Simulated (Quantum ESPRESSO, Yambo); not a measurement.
# Excitons of SnS2 (P-3m1) on ever denser meshes, part 2 of 4

Wanted: excitons and ε₂ of SnS2 (P-3m1), with cost.

Quantum ESPRESSO 7.5 and Yambo 5.3.0; PBE and many-body steps on it, plane waves. Known limits of the many-body steps: not at the basis limit; no spin-orbit coupling in some runs; coarse k mesh; bindings not settled in the k mesh.

So far. Step 4 (Screening and self-energy, 3×3×2 mesh, 117 bands …): The gap on the mesh goes from 1.87 eV to 2.76 eV, a correction of +0.89 eV. Step 5 (Empty states on the mesh, 3×3×2 mesh, 64 bands): On this mesh the gap is 1.866 eV.

**7. Excitons**

Light makes an electron and a hole together. The Bethe-Salpeter equation adds their screened attraction and their exchange, in a window of bands around the gap.

This step: Bethe-Salpeter equation on PBE with a scissors shift with spin-orbit coupling, plane waves, norm-conserving pseudopotentials.

The input, bse3.in:

```
optics
bss
bse
em1s
dipoles
rim_cut
RandQpts= 1000000
RandGvec= 1 RL
Chimod= "HARTREE"
BSKmod= "SEX"
BSEmod= "resonant"
BSSmod= "d"
BSENGexx= 20 Ry
BSENGBlk= 4 Ry
% BSEQptR
 1 | 1 |
%
% BSEBands
 25 | 36 |
%
% BEnRange
 0 | 5 | eV
%
% BDmRange
 0.1 | 0.1 | eV
%
BEnSteps= 101
% BLongDir
 1 | 0 | 0 |
%
% BndsRnXs
 9 | 64 |
%
NGsBlkXs= 4 Ry
% LongDrXs
 1 | 1 | 1 |
%
% KfnQP_E
 0.911 | 1.0 | 1.0 |
%
WRbsWF
FFTGvecs= 38 Ry
```

Started as:

```bash
OMP_NUM_THREADS=2 mpirun -n 8 yambo -F bse3.in -J bse3 -C bse3 > bse3.log
```

The log of the run:

```text
 Yambo, version 5.3.0

 [02] CORE Variables Setup
 =========================

  [... cell, symmetries and grids as in the set-up ...]

  [02.05] Energies & Occupations
  ==============================

  [X] === General ===
  [X] Electronic Temperature                        :  0.000000  0.000000 [eV K]
  [X] Bosonic    Temperature                        :  0.000000  0.000000 [eV K]
  [X] Finite Temperature mode                       : no
  [X] El. density                                   :  0.50124E+24 [cm-3]
  [X] Fermi Level                                   :  7.454673 [eV]

  [X] === Gaps and Widths ===
  [X] Conduction Band Min                           :  1.865849 [eV]
  [X] Valence Band Max                              :  0.000000 [eV]
  [X] Filled Bands                                  :   34
  [X] Empty Bands                                   :   35   64
  [X] Direct Gap                                    :  1.918317 [eV]
  [X] Direct Gap localized at k                     :  1
  [X] Indirect Gap                                  :  1.865849 [eV]
  [X] Indirect Gap between kpts                     :   1   4
  [X] Last valence band width                       :  1.434278 [eV]
  [X] 1st conduction band width                     :  1.261106 [eV]

 [03] Transferred momenta grid and indexing
 ==========================================

 [BZ sampling] Q-grid is User defined and/or read from the database

 IBZ Q-points                                      :   6
 BZ  Q-points                                      :  18

 K/Q-points units:
 rlu = crystal or reduced units; cc = cartesian coordinates; iku = interal k-units

 Q [1]          [rlu]:  0.000000  0.000000  0.000000
 Q [2]          [rlu]:  0.000000  0.000000 -0.500000
 Q [3]          [rlu]:  0.71465E-16  0.33333       0.0000
 Q [4]          [rlu]:  0.71465E-16  0.33333     -0.50000
 Q [5]          [rlu]:  0.333333  0.333333  0.000000
 Q [6]          [rlu]:  0.333333  0.333333 -0.500000

  [03.01] X + BSE indexes
  =======================

   [03.01.01] Sigma indexes
   ========================

 [04] Coloumb potential Random Integration (RIM)
 ===============================================

  [04.01] RIM initialization
  ==========================

  * Diagonal components only detected *

  8 x (sBL volume)        :  0.240839 [a.u.]
  sBZ random points       :  1000000
  Points outside the sBZ  :   7994252
  RL volume               :  0.541887 [a.u.]
  Integrated volume       :  0.542276 [a.u.]

  [04.02] RIM integrals
  =====================

  Gamma point sphere radius             :  0.112856 [a.u.]
  Points outside the sphere             :   799564
  [Int_sBZ(q=0) 1/q^2]*(Vol_sBZ)^(-1/3) =:  7.694904
                                 should be <:  7.795600

  Summary of Coulomb integrals for non-metallic bands |Q|[au] RIM/Bare

  Q [1] 0.100000E-4 0.987083 * Q [2] 0.282088 0.996025
  Q [3] 0.351043 1.084584 * Q [4] 0.450339 1.046747
  Q [5] 0.608024 1.029769 * Q [6] 0.670274 1.022835

 [05] External/Internal QP corrections
 =====================================

 [QP_apply] Action to be applied: USER defined scissor

  [05.01]  QP corrections report
  ==============================

  [K+QP] === General ===
  [K+QP] Electronic Temperature                     :  0.000000  0.000000 [eV K]
  [K+QP] Bosonic    Temperature                     :  0.000000  0.000000 [eV K]
  [K+QP] Finite Temperature mode                    : no
  [K+QP] El. density                                :  0.50124E+24 [cm-3]
  [K+QP] Fermi Level                                :  0.000000 [eV]

  [K+QP] === Gaps and Widths ===
  [K+QP] Conduction Band Min                        :  2.776849 [eV]
  [K+QP] Valence Band Max                           :  0.000000 [eV]
  [K+QP] Filled Bands                               :   34
  [K+QP] Empty Bands                                :   35   64
  [K+QP] Direct Gap                                 :  2.829317 [eV]
[...]

 [11] Game Over & Game summary
```

This step gave:

* transitions in the window: 360
* direct gap of the transition levels: 2.829 eV
* lowest state: 2.486 eV
* first strong exciton (over a fiftieth of the strongest listed): 2.486 eV
* binding of the lowest state below the direct gap: 0.3435 eV
* Coulomb term of one mesh cell: 0.3518 eV

The binding is 0.98 times the screened Coulomb term of one mesh cell (0.35 eV), so it is not shown settled.

The lowest state lies at 2.486 eV, 0.344 eV under the direct gap.

Lines within 3 meV are set at the lowest of them, and the highest group, which the list may cut short, is left out; lines within 3 meV are set at the lowest of them, and the highest group, which the list may cut short, is left out. Lines of the exciton spectrum (strongest = 100):

| position (eV) | lines merged | strength, relative |
| --- | --- | --- |
| 2.486 | 3 | 100 |
| 2.558 | 6 | 0.2 |
| 2.598 | 1 | 0.0 |
| 2.636 | 3 | 0.0 |
| 2.657 | 1 | 0.0 |
| 2.708 | 2 | 25 |
| 2.796 | 2 | 0.0 |
| 2.811 | 2 | 23 |

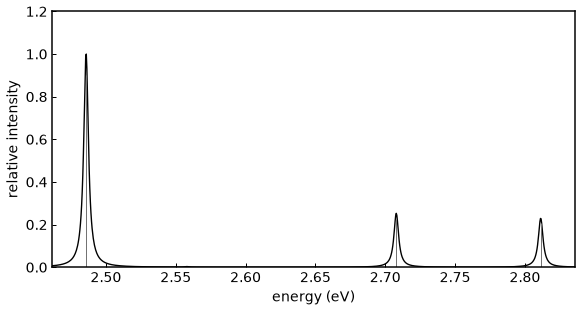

The exciton spectrum, broadened with Lorentzians of width 0.0041 eV; bars mark the lines.

The ε₂ has structure finer than the step of the table below, so its rows give means over 0.25 eV, whole bins alone (the curve runs from 0 to 5 eV). Peaks (eV: height): BSE 3.150: 31.8, 4.350: 48.9; no electron-hole interaction 3.350: 25.4, 4.800: 36.2.

Field along x; broadening 0.1 eV; transition window only. Limits: finite bands, cutoff and mesh; coarse k mesh; exciton not shown settled in the k mesh. Table of ε₂ by photon energy; means over each step:

```csv
photon energy (eV),BSE,no electron-hole interaction
0.25,0.106,0.0820
0.50,0.125,0.0943
0.75,0.149,0.110
1.00,0.181,0.130
1.25,0.226,0.156
1.50,0.291,0.192
1.75,0.393,0.244
2.00,0.571,0.324
2.25,0.963,0.457
2.50,2.05,0.723
2.75,6.31,1.48
3.00,22.4,3.70
3.25,21.4,17.6
3.50,6.76,19.9
3.75,6.58,6.16
4.00,10.1,3.76
4.25,30.2,7.76
4.50,23.7,12.4
4.75,6.78,28.0
```

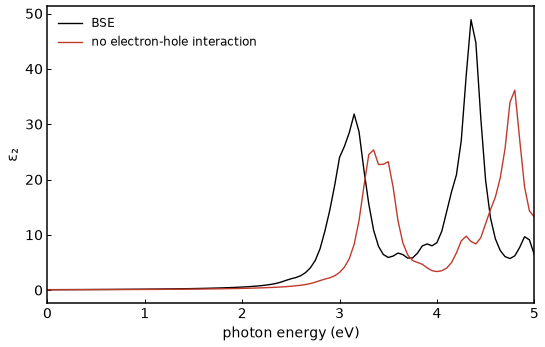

ε₂, plotted against photon energy.

**8. Empty states on the mesh, 6×6×4 mesh, 64 bands**

This step: Quantum ESPRESSO 7.5; DFT, PBE with spin-orbit coupling, plane waves, norm-conserving pseudopotentials.

The input, pw.in:

```
&control
  calculation = 'nscf'
  prefix = 'x'
  outdir = 'o'
  pseudo_dir = 'pseudo'
/
&system
  ibrav = 0
  nat = 3
  ntyp = 2
  ecutwfc = 84.0
  nbnd = 64
  force_symmorphic = .true.
  noncolin = .true.
  lspinorb = .true.
/
&electrons
  conv_thr = 1e-9
  electron_maxstep = 80
  diago_full_acc = .true.
  diago_thr_init = 5e-6
/
ATOMIC_SPECIES
  Sn 118.71 Sn.upf
  S 32.06 S.upf
CELL_PARAMETERS angstrom
  3.6455998776 0.0000000284 0.0000000000
  -1.8227999634 3.1571820918 0.0000000000
  0.0000000000 0.0000000000 5.8934000000
ATOMIC_POSITIONS crystal
  Sn 0.0000000000 0.0000000000 0.0000000000
  S 0.3333333333 0.6666666667 0.2527495610
  S 0.6666666667 0.3333333333 0.7472504390
K_POINTS automatic
  6 6 4 0 0 0
```

Started as:

```bash
OMP_NUM_THREADS=1 mpirun -n 16 pw.x -nk 4 -in pw.in > pw.out
```

The log of the run:

```text
[banner, memory and clock lines left out]
Program PWSCF v.7.5 starts

     Atomic positions and unit cell read from directory:
     o/x.save/

     Message from routine setup:
     using ibrav=0 with symmetry is DISCOURAGED, use correct ibrav instead

     bravais-lattice index     =            0
     lattice parameter (alat)  =       6.8892  a.u.
     unit-cell volume          =     457.7530 (a.u.)^3
     number of atoms/cell      =            3
     number of atomic types    =            2
     number of electrons       =        34.00
[...]
k = 0.0000 0.0000 0.1546 (  5918 PWs)   bands (ev):

  -121.3803-121.3803 -82.4342 -82.4342 -74.8732 -74.8732 -74.8674 -74.8674
[...]
k = 0.0000 0.0000-0.3093 (  5936 PWs)   bands (ev):

  -121.3804-121.3804 -82.4342 -82.4342 -74.8732 -74.8732 -74.8674 -74.8674
[...]
17.4033  17.4033  19.6947  19.6947  20.1608  20.1608  20.1760  20.1760
    20.2309  20.2309  20.6879  20.6879  20.7178  20.7178  22.7603  22.7603

          k =-0.0000 0.1925 0.0000 (  5917 PWs)   bands (ev):

     [... further k-points ...]

     highest occupied, lowest unoccupied level (ev):     7.4547    8.8961

     XML data file, pseudopotentials, collected wavefunctions
```

The job ended after 11 s (16 MPI ranks; peak memory 1 GiB).

Numbers from this step:

- gap: 1.441 eV
- k of the valence top: 0, 0, 0
- k of the conduction bottom: 0, -0.5, 0.25
- least direct gap: 1.889 eV
- k points computed: 24
- lowest point of the top converged band, above the valence top: 14.12 eV

On this mesh the gap is 1.441 eV.

**9. Conversion and set-up**

This step: Yambo 5.3.0; conversion and set-up on PBE with spin-orbit coupling, plane waves, norm-conserving pseudopotentials.

Started as:

```bash
(cd o/x.save; p2y > p2y.log; mv SAVE ../..); yambo > setup.log
```

The log of the run:

```text
 Yambo, version 5.3.0

 [02] CORE Variables Setup
 =========================

  [02.01] Unit cells
  ==================

  Cell kind             :  HCP
  Atoms in the cell     :  Sn  S
  number of Sn atoms    :  1
  number of S  atoms    :  2

  List of atomic masses
  Mass of Sn    :  118.7100
  Mass of S     :  32.06000

  List of atomic coordinates    : [cc]
  Sn1       :  0.000000  0.000000  0.000000  order 1
  S1       : -0.313360E-7   3.97747      2.81485     order 2
  S2       :  3.444593  1.988737  8.322062  order 3

[...]
Q [ 1]         [rlu]:  0.000000  0.000000  0.000000
 Q [ 2]         [rlu]:  0.000000  0.000000  0.250000
 Q [ 3]         [rlu]:  0.000000  0.000000 -0.500000
[...]
Q [ 8]         [rlu]:  0.71465E-16  0.33333      0.25000
 Q [ 9]         [rlu]:  0.71465E-16  0.33333     -0.50000
 Q [10]         [rlu]: -0.10720E-15 -0.50000       0.0000
     [... 12 further rows ...]
 Q [23]         [rlu]:  0.71465E-16  0.33333     -0.25000
 Q [24]         [rlu]: -0.166667  0.500000 -0.250000

  [03.01] X indexes
  =================

   [03.01.01] Sigma indexes
   ========================

 [06] Game Over & Game summary
```

(Continued in part 3 of 4.)

[Paths, hosts, dates, memory and timing lines, banners, echoed tables and standing remarks are left out of the program output.]

[Logs are printed without paths, hosts, clocks, repeated set-up lines and the standing remarks that a program may print on its own settings, such as how far it seeks lower states.]

[Runs of the session that timed out or met a known fault of the program may be left out.]

[Hosts, paths, dates, database ids (printed as entryN), source tags and the programs' standing remarks are cut or masked in the printed files.]
